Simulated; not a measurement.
## Single-point calculation of Ti3Al

Ti3Al (8 atoms in the cell), computed with DFT PBEsol, scalar-relativistic, plane waves, PAW, spin-polarised.

The structure derives from a Materials Project entry. It belongs to a series of runs on one base structure; here: the relaxed cell repeated 2 times. Figures and captions count atoms from 1; the log counts them from 0 in places.

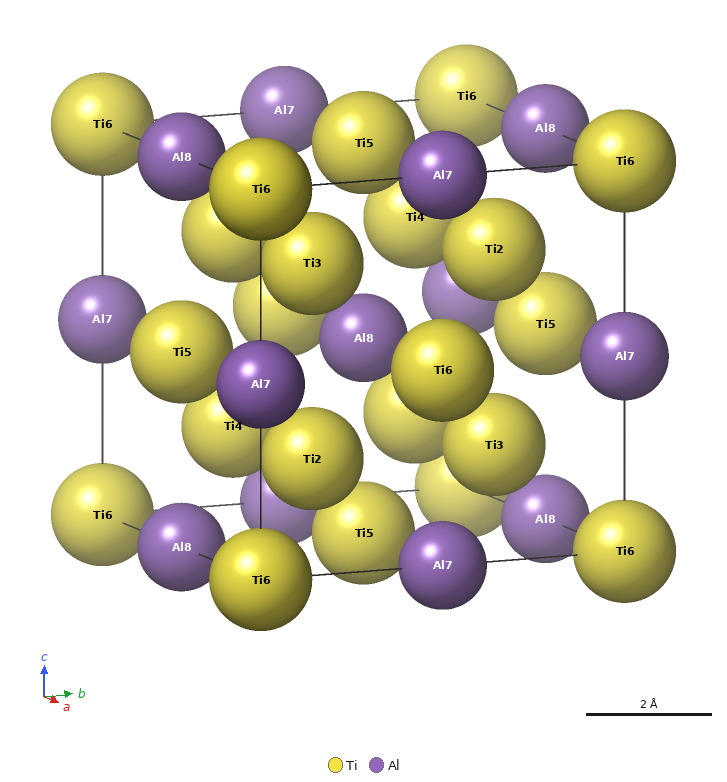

The structure (spheres-only view of the cell 2 times as large as that of the calculation, set on its symmetry axes, seen slightly off an axis; atoms are numbered from 1 in the order of the input). An atom can appear more than once, as a periodic image.

**The input**
```yaml
crystal:
  lattice:
    - [0.0, -3.191521294, -3.191521294]
    - [0.0, 3.191521294, -3.191521294]
    - [6.3830425879, 0.0, 0.0]
  atoms:
    - { symbol: Ti, position: [0.0, 0.5, 0.25], spin: 0.22 }
    - { symbol: Ti, position: [0.5, 0.0, 0.75], spin: 0.22 }
    - { symbol: Ti, position: [0.0, 0.5, 0.75], spin: 0.22 }
    - { symbol: Ti, position: [0.5, 0.0, 0.25], spin: 0.22 }
    - { symbol: Ti, position: [0.5, 0.5, 0.5], spin: 0.96 }
    - { symbol: Ti, position: [0.0, 1.0, 0.0], spin: 0.96 }
    - { symbol: Al, position: [0.5, 0.5, 0.0] }
    - { symbol: Al, position: [0.0, 0.0, 0.5] }
basis:
  ecutwfc: 420
kpoints:
  mp_grid: { grid: [8, 8, 6] }
hamiltonian:
  xc: pbesol
scf:
  occupations: { method: gaussian, width: 0.15 }
output:
  forces: true
  stress: true
  eigenvalues: true
  populations: true
  write_density: true
  write_potential: true
  elf: true
  volumetric_format: npy
magnetization:
  spin_polarized: true
```

Launched with:
```bash
dft run input.yaml --threads 2 --pin off --max-ram 5120MiB --backend cpu --events-out ev --progress --plain --runs-dir out
```

**Log**
```
Engine: dft, aarch64-unknown-linux-gnu
Pseudopotentials: kind: paw
Pseudopotential: Ti, paw, valence charge 12, recommended cutoff 420 eV (normal), Ti.paw
Pseudopotential: Al, paw, valence charge 3, recommended cutoff 420 eV (normal), Al.paw
Functional definition: PBEsol
  exchange = pbesol_x
  correlation = pbesol_c
Crystal: 8 atoms, lattice volume = 130.033 Å³
Basis set: ecut = 420 eV, 2509 PW (Γ), exchange–correlation on 64×64×90 points (8 copies of the dense FFT grid, shifted against one another)
Bands: 49, of which v1, the nominal top of the filled ones, is band 39 counted from 1 (38 counted from 0)
Symmetry: 32 space group operations
Space group: Fm-3m (ITA 225), of the structure as read, at distance tolerance 5.1e-5 Å
Magnetic group: BNS 225.116 (UNI 1618), of the structure as read, at distance tolerance 5.1e-5 Å
k-points: 60 of 384
Non-local potential: Ti, projectors of the file, l = 0: 3, l = 1: 2, l = 2: 3, l = 3: 1
Non-local potential: Al, projectors of the file, l = 0: 2, l = 1: 2, l = 2: 1
PAW form: soft (Blöchl's): semilocal exchange-correlation on the pseudo side does not see the compensation charge
PAW frozen core: Ti, regenerated for the run's functional, and the local potential with it (the file was generated under x = pbe(κ = 0.804, μ = 0.2195149727645171), c = pbe(β = 0.06672455060314922))
PAW frozen core: Al, regenerated for the run's functional, and the local potential with it (the file was generated under x = pbe(κ = 0.804, μ = 0.2195149727645171), c = pbe(β = 0.06672455060314922))
PAW one-centre angular grid: Ti, 590 points (default); XC on 64 Gauss nodes
PAW one-centre angular grid: Al, 110 points (default); XC on 64 Gauss nodes
Initial density: superposition of atomic densities (chi_scale 0.1, normalization cell)
Starting moments: Σ|m| = 2.8 μB on 6 of 8 sites
Initial wavefunctions: pseudopotential atomic-orbital guess
Functional: x = pbesol(κ = 0.804, μ = 0.12345679012345678), c = pbesol(β = 0.046)
SCF iter   1: F=—  HF=-15895.421673 eV  |F-HF|=—  |Δ(HF+E_count)|=         —  Δρ=3.81e-2 (↑3.81e-2 ↓1.97e-2)  dr2=3.82e0  dr2_m=2.78e-1  M=1.447 μB ∫|m|=1.535 μB  β_m=0.30  ethr=3.10e-3  ⟨swp⟩=5.7  Hψ=22847  notcnv=0
Mixer restart at iter 1: flushing history
preconditioner: auto → Kerker (q_TF=auto, 2.506 Å⁻¹)  [metal: Δε(μ)=0.002 eV  Ē_g=3.613 eV  σ=0.150 eV  W_gap=0.01  n_scr=36 (ndim 8)  ℏωp=17.8 eV  f_vac=0.000  D(μ)=11.43/eV (n_scr^D=128)]
spin=Collinear: Kerker preconditioning applied to the charge; magnetization (m = ρ↑ − ρ↓) channel mixes plain (no charge-response kernel on spin).
SCF iter   2: F=—  HF=-15893.790979 eV  |F-HF|=—  |Δ(HF+E_count)|=    1.63e0  Δρ=2.19e-2 (↑2.19e-2 ↓1.22e-2)  dr2=1.34e0  dr2_m=8.95e-2  M=1.778 μB ∫|m|=1.850 μB  β_m=0.49  ethr=3.10e-3  ⟨swp⟩=2.4  Hψ=9189  notcnv=0  defer=198
SCF iter   3: F=—  HF=-15893.516588 eV  |F-HF|=—  |Δ(HF+E_count)|=   2.74e-1  Δρ=6.50e-3 (↑6.50e-3 ↓4.45e-3)  dr2=1.39e-1  dr2_m=1.10e-2  M=2.423 μB ∫|m|=2.473 μB  β_m=0.74  ethr=1.72e-3  ⟨swp⟩=2.6  Hψ=8770  notcnv=0  defer=198
SCF iter   4: F=—  HF=-15893.781249 eV  |F-HF|=—  |Δ(HF+E_count)|=   2.65e-1  Δρ=2.86e-3 (↑2.72e-3 ↓2.86e-3)  dr2=1.59e-2  dr2_m=6.60e-3  M=2.897 μB ∫|m|=2.949 μB  β_m=0.87  ethr=1.79e-4  ⟨swp⟩=2.1  Hψ=9400  notcnv=0  defer=188
SCF iter   5: F=—  HF=-15893.780587 eV  |F-HF|=—  |Δ(HF+E_count)|=   6.62e-4  Δρ=2.96e-3 (↑2.96e-3 ↓1.26e-3)  dr2=1.28e-2  dr2_m=3.62e-3  M=3.152 μB ∫|m|=3.219 μB  β_m=0.81  ethr=2.04e-5  ⟨swp⟩=2.1  Hψ=11063  notcnv=0  defer=175
SCF iter   6: F=—  HF=-15893.784716 eV  |F-HF|=—  |Δ(HF+E_count)|=   4.13e-3  Δρ=8.51e-4 (↑5.97e-4 ↓8.51e-4)  dr2=1.82e-3  dr2_m=3.84e-4  M=3.272 μB ∫|m|=3.343 μB  β_m=0.91  ethr=1.64e-5  ⟨swp⟩=2.2  Hψ=9157  notcnv=0  defer=175
SCF iter   7: F=—  HF=-15893.785198 eV  |F-HF|=—  |Δ(HF+E_count)|=   4.81e-4  Δρ=4.69e-4 (↑4.69e-4 ↓3.03e-4)  dr2=1.68e-4  dr2_m=1.62e-4  M=3.305 μB ∫|m|=3.383 μB  β_m=0.95  ethr=2.33e-6  ⟨swp⟩=2.0  Hψ=7618  notcnv=0  defer=175
SCF iter   8: F=—  HF=-15893.785331 eV  |F-HF|=—  |Δ(HF+E_count)|=   1.34e-4  Δρ=2.36e-4 (↑2.36e-4 ↓9.24e-5)  dr2=6.37e-5  dr2_m=2.80e-5  M=3.339 μB ∫|m|=3.419 μB  β_m=0.98  ethr=2.15e-7  ⟨swp⟩=2.0  Hψ=7849  notcnv=0  defer=175
SCF iter   9: F=—  HF=-15893.785341 eV  |F-HF|=—  |Δ(HF+E_count)|=   9.83e-6  Δρ=3.44e-5 (↑3.44e-5 ↓3.20e-5)  dr2=1.66e-6  dr2_m=1.03e-6  M=3.352 μB ∫|m|=3.433 μB  β_m=0.99  ethr=8.16e-8  ⟨swp⟩=2.1  Hψ=8022  notcnv=0  defer=175
SCF iter  10: F=—  HF=-15893.785342 eV  |F-HF|=—  |Δ(HF+E_count)|=   1.13e-6  Δρ=1.06e-5 (↑1.06e-5 ↓5.32e-6)  dr2=1.01e-7  dr2_m=6.79e-8  M=3.355 μB ∫|m|=3.437 μB  β_m=0.99  ethr=2.13e-9  ⟨swp⟩=2.0  Hψ=7800  notcnv=0  defer=175
SCF iter  11: F=—  HF=-15893.785342 eV  |F-HF|=—  |Δ(HF+E_count)|=   9.72e-9  Δρ=3.15e-6 (↑3.15e-6 ↓2.02e-6)  dr2=5.31e-8  dr2_m=1.17e-9  M=3.356 μB ∫|m|=3.438 μB  β_m=1.00  ethr=1.29e-10  ⟨swp⟩=2.8  Hψ=10979  notcnv=0  defer=175
SCF iter  12: F=-15893.785342 eV  HF=-15893.785342 eV  |F-HF|=1.27e-11  |Δ(HF+E_count)|=   1.45e-8  Δρ=3.20e-7 (↑3.20e-7 ↓2.58e-7)  dr2=1.04e-10  dr2_m=7.76e-11  M=3.356 μB ∫|m|=3.438 μB  ethr=6.81e-11  ⟨swp⟩=12.0  Hψ=30908  notcnv=0
SCF 1 converged in 12 iterations: F = -15893.785342 eV  dr2 = 1.04e-10
  greatest PAW one-centre occupation: 0.999 electrons in one spin orbital (limit 2), on the Ti atom at site 5 (counted from 0), in its partial waves of l = 0
```

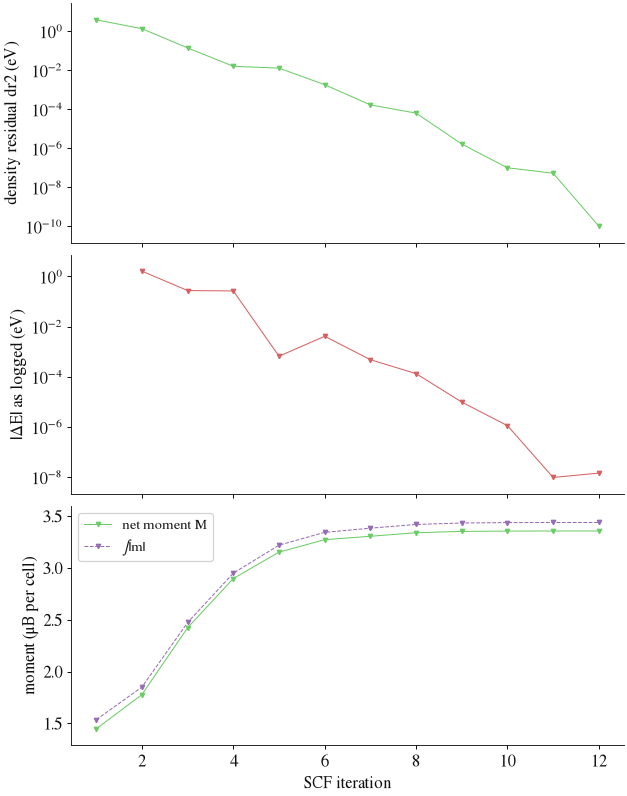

Convergence of the self-consistent field: density residual dr2, size of the energy change and magnetic moment against the SCF iteration. The residual falls at every step. The net moment goes from 1.4 to 3.4 μB per cell.

```
SCF converged after 12 iterations
Magnetization: 3.3564 μB (40.6782 up, 37.3218 down)
Absolute magnetization: 3.4397 μB (∫|ρ↑−ρ↓|, with the PAW one-centre terms)
Spin contamination: 0.1132 ħ² per cell (⟨S²⟩ above its minimum at these occupations)
Per-site moments (μB) at R_I (Å): [(0.21104318067389388, 1.1401246383897772), (0.21104318067389383, 1.1401246383897772), (0.21104318067389394, 1.1401246383897772), (0.21104318067389385, 1.1401246383897772), (0.8619970707873659, 1.1401246383897772), (0.8619970707873658, 1.1401246383897772), (-0.01660909795266357, 1.1401246383897772), (-0.01660909795266354, 1.1401246383897772)]
Free energy (F): -15893.785342 eV
Harris-Foulkes:  -15893.785342 eV  (|F-HF|=1.27e-11)
Internal energy: -15893.663816 eV  (E = F + TS)
E sigma→0 (E₀):  -15893.724579 eV
Entropy (-TS):   -0.121526 eV (-15.191 meV/atom)
Fermi energy:    12.370705 eV
--- Per-component energies (eV) ---
  E_band       = -939.173503
  E_kinetic    = 1688.098370
  E_local      = -5528.318892  (includes V_loc(G=0)·N_el)
  E_nonlocal   = 81.048068
  E_hartree    = 2322.721748
  E_xc         = -661.624468
  E_vxc        = -790.786255  (∫ρ·V_xc dr)
  E_paw        = -7047.598635  (= ΣΔE_a)
  E_vpaw       = -1034.658400  (= ΣTr[D̂ρ^β])
  E_aug_tail   = 0.000757  (compensation charges beyond the density's cutoff)
  E_ewald      = -6748.865347
  E_core_change = 0.874584  (= ΣΔE_core)
  E_smearing   = -0.121526  (= −TS)
  E_closure    = 0.000000  (closes the sum)
  Σ components = -15893.785342   (vs F -15893.785342, Δ=0.00e0)
--- Forces (eV/Å), atoms counted from 1 ---
  atom   1  Ti     0.00000000    -0.00000000    -0.00000000
  atom   2  Ti     0.00000000    -0.00000000    -0.00000000
  atom   3  Ti     0.00000000     0.00000000    -0.00000000
  atom   4  Ti     0.00000000     0.00000000    -0.00000000
  atom   5  Ti     0.00000000    -0.00000000    -0.00000000
  atom   6  Ti     0.00000000     0.00000000     0.00000000
  atom   7  Al     0.00000000     0.00000000     0.00000000
  atom   8  Al     0.00000000     0.00000000     0.00000000
  max |Σ_I F_I| component: 1.39e-16 eV/Å
--- Stress (GPa, compression-positive) ---
        0.060033      -0.000000       0.000000
       -0.000000       0.030757      -0.000000
        0.000000       0.000000       0.030757
  P = ⅓ Tr σ = 0.0405 GPa (0.405 kbar)
--- Band table (eV; the first three rows and the last of 120) ---
  k-point 0 ↑: bands = ["-44.0277", "-43.9379", "-43.9237", "-43.9100", "-43.8807", "-43.8039", "-20.6539", "-20.6539", "-20.4867", "-20.4862", "-20.4862", "-20.4236", "-20.3869", "-20.3869", "-20.3866", "-20.3051", "-20.2484", "-20.2484", "-20.2330", "-20.0746", "-20.0742", "-20.0742", "-20.0451", "-20.0451", "4.6736", "7.1296", "8.5347", "10.1571", "10.1864", "10.5211", "10.5215", "10.5215", "10.5342", "10.5349", "11.7295", "11.7295", "11.9849", "11.9849", "12.0762", "12.0762", "12.0780", "12.1722", "13.3537", "13.4569", "13.4569", "14.6154", "14.6154", "14.6155", "14.6171"]
  k-point 1 ↑: bands = ["-44.0237", "-43.9498", "-43.9228", "-43.9110", "-43.8697", "-43.8070", "-20.6462", "-20.6462", "-20.5076", "-20.5076", "-20.4848", "-20.4340", "-20.3764", "-20.3681", "-20.3681", "-20.2836", "-20.2549", "-20.2549", "-20.2434", "-20.0879", "-20.0716", "-20.0716", "-20.0464", "-20.0464", "4.7865", "6.8626", "8.5699", "10.1436", "10.3031", "10.4294", "10.5782", "10.5782", "10.5996", "10.7978", "11.5604", "11.5604", "11.9309", "11.9548", "12.0891", "12.0891", "12.0900", "12.0900", "13.4375", "13.4375", "13.6171", "14.4612", "14.4612", "14.4960", "14.5051"]
  k-point 2 ↑: bands = ["-44.0121", "-43.9721", "-43.9203", "-43.9135", "-43.8498", "-43.8162", "-20.6240", "-20.6240", "-20.5486", "-20.5486", "-20.4788", "-20.4525", "-20.3485", "-20.3339", "-20.3339", "-20.2731", "-20.2731", "-20.2717", "-20.2348", "-20.1249", "-20.0649", "-20.0649", "-20.0503", "-20.0503", "5.1156", "6.2633", "8.7817", "9.6591", "10.6322", "10.7407", "10.7407", "10.7924", "10.8627", "10.9896", "11.2768", "11.2768", "11.5014", "11.5992", "12.1244", "12.1244", "12.1729", "12.1729", "13.5006", "13.5006", "14.1054", "14.1111", "14.1111", "14.3241", "14.3558"]
  k-point 59 ↓: bands = ["-43.7584", "-43.7584", "-43.7584", "-43.7584", "-43.1258", "-43.1258", "-20.3440", "-20.3440", "-20.2359", "-20.2359", "-20.2139", "-20.2139", "-20.2139", "-20.2139", "-20.0654", "-20.0654", "-20.0650", "-20.0650", "-19.4726", "-19.4726", "-19.4726", "-19.4726", "-19.4265", "-19.4265", "7.3091", "7.3091", "9.4885", "9.4885", "9.4885", "9.4885", "10.4603", "10.4603", "11.4652", "11.4652", "12.2556", "12.2556", "12.2556", "12.2556", "12.8298", "12.8298", "13.2130", "13.2130", "13.2130", "13.2130", "13.4906", "13.4906", "14.1659", "14.1659", "15.0762"]
--- Löwdin populations: 8 sites ---
  site symbol       q [e]    m [muB]
     0     Ti     11.5649     0.2434
     1     Ti     11.5649     0.2434
     2     Ti     11.5649     0.2434
     3     Ti     11.5649     0.2434
     4     Ti     11.7305     1.1220
     5     Ti     11.7305     1.1220
     6     Al      3.8361    -0.0025
     7     Al      3.8361    -0.0025
  spilling = 0.007785 (of n_electrons = 78.000000)
```

**File populations.tsv**
```
# site	symbol	l	j	q_up	q_dn
# orbitals = lowdin
# n_electrons = 78.000000
# spilling = 0.007785
0	Ti	0_3S	-	0.942083	0.941851
0	Ti	0_4S	-	0.340174	0.331356
0	Ti	1_3P	-	2.994042	2.990483
0	Ti	2_3D	-	1.627852	1.397069
1	Ti	0_3S	-	0.942083	0.941851
1	Ti	0_4S	-	0.340174	0.331356
1	Ti	1_3P	-	2.994042	2.990483
1	Ti	2_3D	-	1.627852	1.397069
2	Ti	0_3S	-	0.942083	0.941851
2	Ti	0_4S	-	0.340174	0.331356
2	Ti	1_3P	-	2.994042	2.990483
2	Ti	2_3D	-	1.627852	1.397069
3	Ti	0_3S	-	0.942083	0.941851
3	Ti	0_4S	-	0.340174	0.331356
3	Ti	1_3P	-	2.994042	2.990483
3	Ti	2_3D	-	1.627852	1.397069
4	Ti	0_3S	-	0.949510	0.950248
4	Ti	0_4S	-	0.410805	0.391590
4	Ti	1_3P	-	2.990984	2.989218
4	Ti	2_3D	-	2.074969	0.973172
5	Ti	0_3S	-	0.949510	0.950248
5	Ti	0_4S	-	0.410805	0.391590
5	Ti	1_3P	-	2.990984	2.989218
5	Ti	2_3D	-	2.074969	0.973172
6	Al	0_3S	-	0.518289	0.524134
6	Al	1_3P	-	1.398509	1.395156
7	Al	0_3S	-	0.518289	0.524134
7	Al	1_3P	-	1.398509	1.395156
```

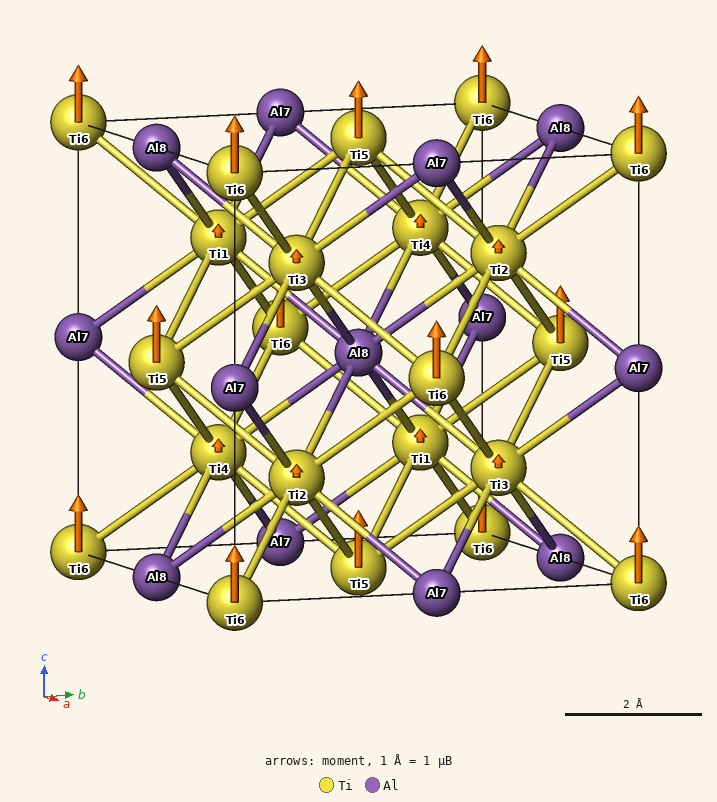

Magnetic moments of the sites as orange arrows (ball-and-stick view of the cell 2 times as large as that of the calculation, set on its symmetry axes, seen slightly off an axis; atoms are numbered from 1 in the order of the input); small moments hardly show. The run is collinear, so the axis drawn is arbitrary. Site moments: Ti5, Ti6 (0.86 μB); Ti1, Ti2, Ti3, Ti4 (0.21 μB). They are counted near the atoms and needn't add up to the moment of the cell.

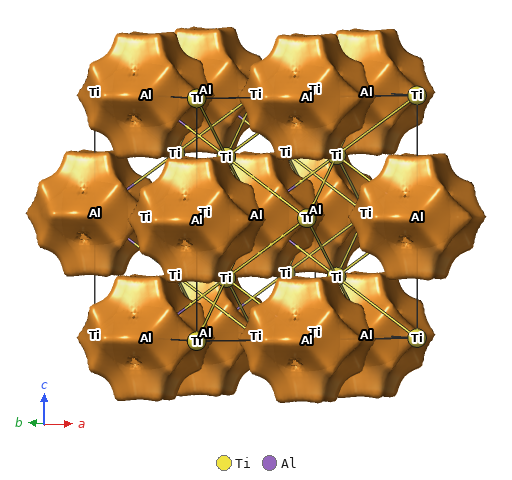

Isosurface of the ELF at 0.55 (orange), seen at an oblique angle. Only the valence region is drawn (cores and ρ < 0.01 e/Å³ removed). Sticks mark near contacts. The outline is the cell set on symmetry axes. Along the contacts the grid gives the following. Ti–Ti (2.76 Å): the ELF is about 0.20 at the midpoint (no localised pair between them). Ti–Al (2.76 Å): the ELF is about 0.30 at the midpoint; no shared electron pair. The fields are those of the smooth PAW valence density.

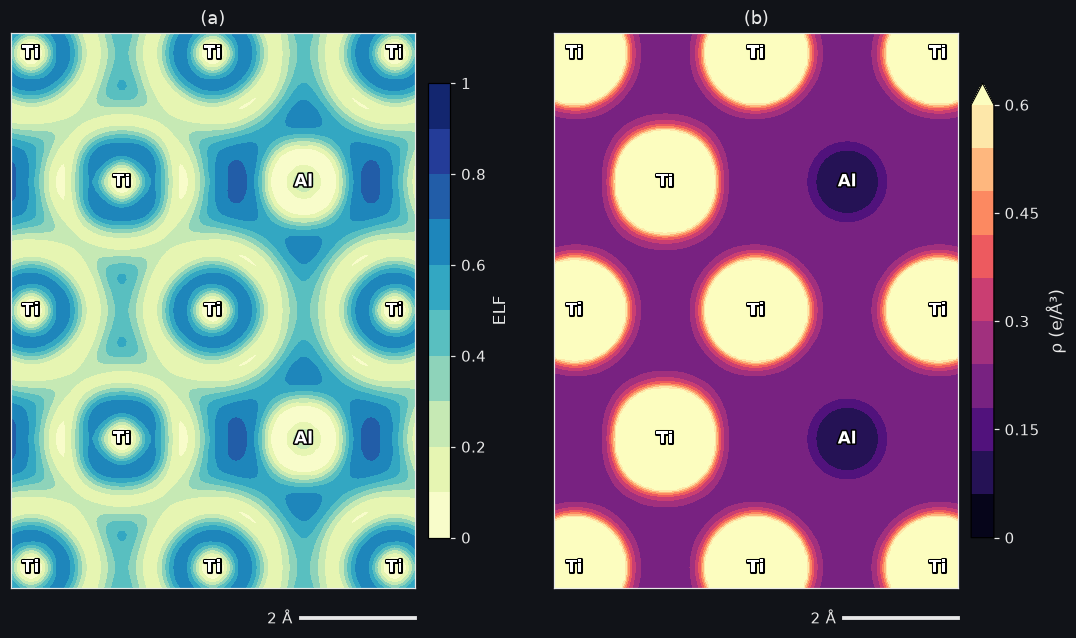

(a) ELF; (b) valence electron density on the (011) plane of the conventional cell. The section cuts through Ti and Al sites. Ti–Ti (2.76 Å): ρ at the midpoint is about 0.21 e/Å³; the ELF is about 0.20 at the midpoint (no shared electron pair). Ti–Al (2.76 Å): ρ is about 0.21 e/Å³ halfway; the ELF is about 0.30 at the midpoint; no localised pair between them. Away from the nuclei the density in this plane falls to 0.18 e/Å³ at its lowest. The strong features right at Ti lie inside the PAW spheres (semicore, d or f shells) and say nothing about bonding.

**Summary**

```json
{"quantity": "outcome", "value": "converged"}
{"quantity": "space group (tolerance 0.01 Å)", "value": "Fm-3m (225)"}
{"quantity": "electrons treated", "value": "78"}
{"quantity": "free energy", "value": "−15893.7853 eV"}
{"quantity": "Fermi energy", "value": "12.371 eV"}
{"quantity": "gap on the k-point mesh", "value": "none (metallic)"}
{"quantity": "net moment of the cell", "value": "3.36 μB"}
{"quantity": "integrated absolute moment", "value": "3.44 μB"}
{"quantity": "pressure", "value": "0.04 GPa"}
{"quantity": "largest force (length of the vector)", "value": "under 0.001 eV/Å"}
{"quantity": "hardware", "value": "2 threads of Arm Neoverse V1, 24 GiB of memory available, shared host"}
{"quantity": "wall time", "value": "47 s (CPU time 93 s)"}
{"quantity": "peak memory", "value": "0.79 GiB"}
```
